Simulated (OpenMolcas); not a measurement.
Multiconfigurational calculation, with input and output: V³⁺

- system: V³⁺, among 3 point charges of −2 e at 2.01 Å, trigonal planar (D3h), whose field is part of the energies.
- method: state-averaged SS-CASPT2, IPEA shift 0.25, imaginary shift 0.1 hartree, closed shells 3s 3p correlated, active space 2 electrons in the shell 3d, basis ANO-RCC-VDZP, DKH2 scalar Hamiltonian, spin-orbit coupling by RASSI with atomic mean-field integrals (OpenMolcas)

**Input file**
```
&GATEWAY
Coord
1

V 0.0 0.0 0.0
Basis=ANO-RCC-VDZP
Group=NoSym
NoMove
AngMom=0.0 0.0 0.0
AMFI
XField
3 Angstrom 0
2.010000 0.000000 0.000000 -2.000000
-1.005000 1.740711 0.000000 -2.000000
-1.005000 -1.740711 0.000000 -2.000000
&SEWARD
&RASSCF
FileOrb=start.orb
Symmetry=1
Spin=3
nActEl=2 0 0
Inactive=9
Ras2=5
CIRoot=10 10 1
SDav=10
CIMx=300
Iter=120 100
PrWF=0.3
OrbListing=Nothing
MaxOrb=0
>>> COPY $Project.JobIph JOB001
&RASSCF
FileOrb=start.orb
Symmetry=1
Spin=1
nActEl=2 0 0
Inactive=9
Ras2=5
CIRoot=15 15 1
SDav=15
CIMx=300
Iter=120 100
PrWF=0.3
OrbListing=Nothing
MaxOrb=0
>>> COPY $Project.JobIph JOB002
&RASSI
NrOfJobIphs=2 10 15
1 2 3 4 5 6 7 8 9 10
1 2 3 4 5 6 7 8 9 10 11 12 13 14 15
IphNames
JOB001
JOB002
EJob
SpinOrbit
DIPRint=1.0
SOCoupling=1000.0
Subsets=2
Property=9
'ANGMOM' 1 'ANGMOM' 2 'ANGMOM' 3 'MLTPL  1' 1 'MLTPL  1' 2 'MLTPL  1' 3
'AMFI' 1 'AMFI' 2 'AMFI' 3
SOProperty=3
'ANGMOM' 1 'ANGMOM' 2 'ANGMOM' 3
>>> COPY JOB001 $Project.JobIph
&CASPT2
Multistate=10 1 2 3 4 5 6 7 8 9 10
NoMult
Frozen=5
IPEA=0.25
Imaginary=0.1
MaxIter=60
WThr=0.0 0.3 0.05
PrWF=0.5
NoMix
>>> COPY JOB002 $Project.JobIph
&CASPT2
Multistate=15 1 2 3 4 5 6 7 8 9 10 11 12 13 14 15
NoMult
Frozen=5
IPEA=0.25
Imaginary=0.1
MaxIter=60
WThr=0.0 0.3 0.05
PrWF=0.5
NoMix
```

The file start.orb holds starting orbitals from an earlier step. A driver script formed the levels outside the program, from RASSI's spin-orbit matrix and the CASPT2 energies (for multi-state variants, the effective Hamiltonian), averaged over the components of each term or state. The log and the time are those of the CASPT2 step.

Run as:
```bash
OMP_NUM_THREADS=1 MOLCAS_MEM=1689 MOLCAS_PROJECT=a pymolcas a.inp > a.log  # once for each step of the input, in one work folder
```

**The program's output (extracts)**
```
--- CASPT2 ---
Orbital specifications:
      -----------------------

      Symmetry species                           1
                                                 a
      Frozen orbitals                            5
      Inactive orbitals                          4
      Active orbitals                            5
      Secondary orbitals                        20
      Deleted orbitals                           0
      Number of basis functions                 34
Type of calculation                        SS-CASPT2
      Fock operator                              state-specific
      IPEA shift                                 0.25
      Real shift                                 0.00
      Imaginary shift                            0.10
      The input orbitals will be transformed to quasi-canonical
Reference energy:        -951.1447453288
      E2 (Non-variational):      -0.2096403876
      Shift correction:          -0.0000787902
      E2 (Variational):          -0.2097191778
      Total energy:            -951.3544645066
      Residual norm:              0.0000002592
      Reference weight:           0.96270
      Contributions to the CASPT2 correlation energy
      Active & Virtual Only:         -0.0036792766
      One Inactive Excited:          -0.0709565774
      Two Inactive Excited:          -0.1350045336
Reference energy:        -951.1411724916
      E2 (Non-variational):      -0.2123222966
      Shift correction:          -0.0000882800
      E2 (Variational):          -0.2124105766
      Total energy:            -951.3535830682
      Residual norm:              0.0000002248
      Reference weight:           0.96150
      Contributions to the CASPT2 correlation energy
      Active & Virtual Only:         -0.0042672264
      One Inactive Excited:          -0.0720213101
      Two Inactive Excited:          -0.1360337600
::    CASPT2 Root  1     Total energy:   -951.35446451
::    CASPT2 Root  2     Total energy:   -951.35358307
::    CASPT2 Root  3     Total energy:   -951.35358329
::    CASPT2 Root  4     Total energy:   -951.33161485
::    CASPT2 Root  5     Total energy:   -951.33207380
::    CASPT2 Root  6     Total energy:   -951.32505713
::    CASPT2 Root  7     Total energy:   -951.32505650
::    CASPT2 Root  8     Total energy:   -951.28403713
::    CASPT2 Root  9     Total energy:   -951.28403683
::    CASPT2 Root 10     Total energy:   -951.22644181
--- CASPT2 ---
Orbital specifications:
      -----------------------

      Symmetry species                           1
                                                 a
      Frozen orbitals                            5
      Inactive orbitals                          4
      Active orbitals                            5
      Secondary orbitals                        20
      Deleted orbitals                           0
      Number of basis functions                 34
Type of calculation                        SS-CASPT2
      Fock operator                              state-specific
      IPEA shift                                 0.25
      Real shift                                 0.00
      Imaginary shift                            0.10
      The input orbitals will be transformed to quasi-canonical
Reference energy:        -951.0839360728
      E2 (Non-variational):      -0.2162284688
      Shift correction:          -0.0000866974
      E2 (Variational):          -0.2163151663
      Total energy:            -951.3002512390
      Residual norm:              0.0000001250
      Reference weight:           0.96121
      Contributions to the CASPT2 correlation energy
      Active & Virtual Only:         -0.0073435031
      One Inactive Excited:          -0.0709511801
      Two Inactive Excited:          -0.1379337856
Reference energy:        -951.0803258921
      E2 (Non-variational):      -0.2206132929
      Shift correction:          -0.0000949501
      E2 (Variational):          -0.2207082430
      Total energy:            -951.3010341351
      Residual norm:              0.0000009648
      Reference weight:           0.95918
      Contributions to the CASPT2 correlation energy
      Active & Virtual Only:         -0.0078226227
      One Inactive Excited:          -0.0716510516
      Two Inactive Excited:          -0.1411396186
::    CASPT2 Root  1     Total energy:   -951.30025124
::    CASPT2 Root  2     Total energy:   -951.30103414
::    CASPT2 Root  3     Total energy:   -951.30117932
::    CASPT2 Root  4     Total energy:   -951.30010026
::    CASPT2 Root  5     Total energy:   -951.30010005
::    CASPT2 Root  6     Total energy:   -951.26995043
::    CASPT2 Root  7     Total energy:   -951.26384317
::    CASPT2 Root  8     Total energy:   -951.26384313
::    CASPT2 Root  9     Total energy:   -951.25854871
::    CASPT2 Root 10     Total energy:   -951.25879065
::    CASPT2 Root 11     Total energy:   -951.23760470
::    CASPT2 Root 12     Total energy:   -951.23751240
::    CASPT2 Root 13     Total energy:   -951.19258287
::    CASPT2 Root 14     Total energy:   -951.19254973
::    CASPT2 Root 15     Total energy:   -951.12288029
```

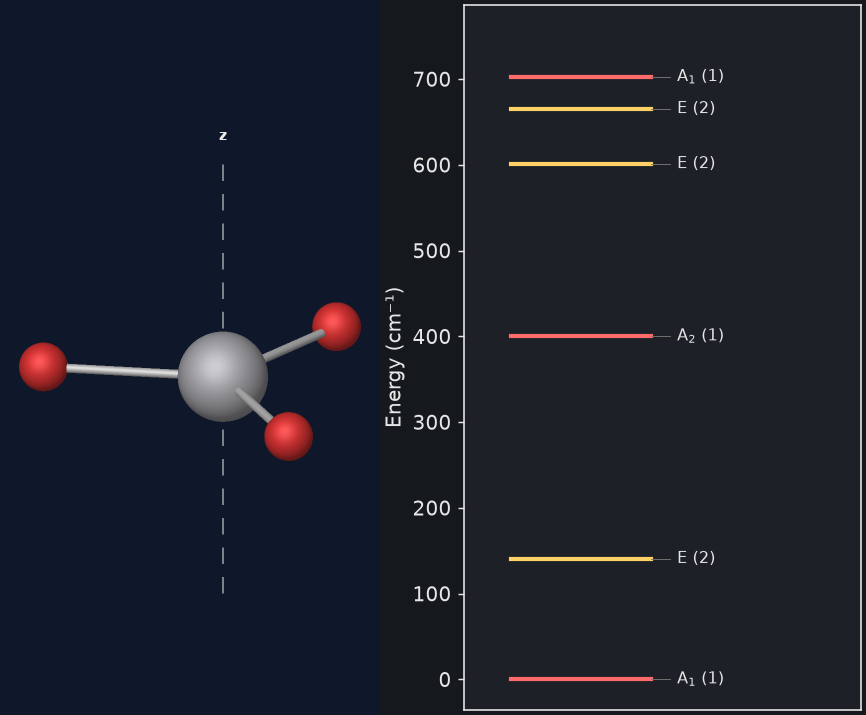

**Figure 1.** V³⁺ (3d²) among 3 point charges of −2 e at 2.01 Å, arranged as: trigonal planar (D3h), with its levels. Labels give the representation in O, Td, D4 or D3 as the site allows (double group for half-integer spin) where it could be assigned and, in brackets, the degeneracy; spin-free states, where drawn, share the zero of the spin-orbit levels. The ground level is A₁, non-degenerate, 100 % from states of spin multiplicity 3. The next level lies at 140 cm⁻¹ (E).

**Results in brief**

```
                                 quantity                                                                 value
                                  outcome                                                             converged
      energy of the lowest spin-free term                                                    −951.35446 hartree
    energy of the lowest spin-orbit level                                                    −951.35590 hartree
                CASPT2 correlation energy                                                       −0.2097 hartree
largest spread among components of a term                                                            100.7 cm⁻¹
                  lowest reference weight                                                                 0.948
                                 hardware  1 thread of Arm Neoverse V1, 24 GiB of memory available, shared host
                                wall time                                                                 2.2 s
```

**Notes**

The components of ³E, which symmetry makes degenerate, are split by 101 cm⁻¹ in CASPT2, and those of 1 more by over 50 cm⁻¹. This is an artefact; the levels of such states rest on averages and are uncertain by about as much. To bear in mind: point charges lack covalency, field too small at true ligand charges.
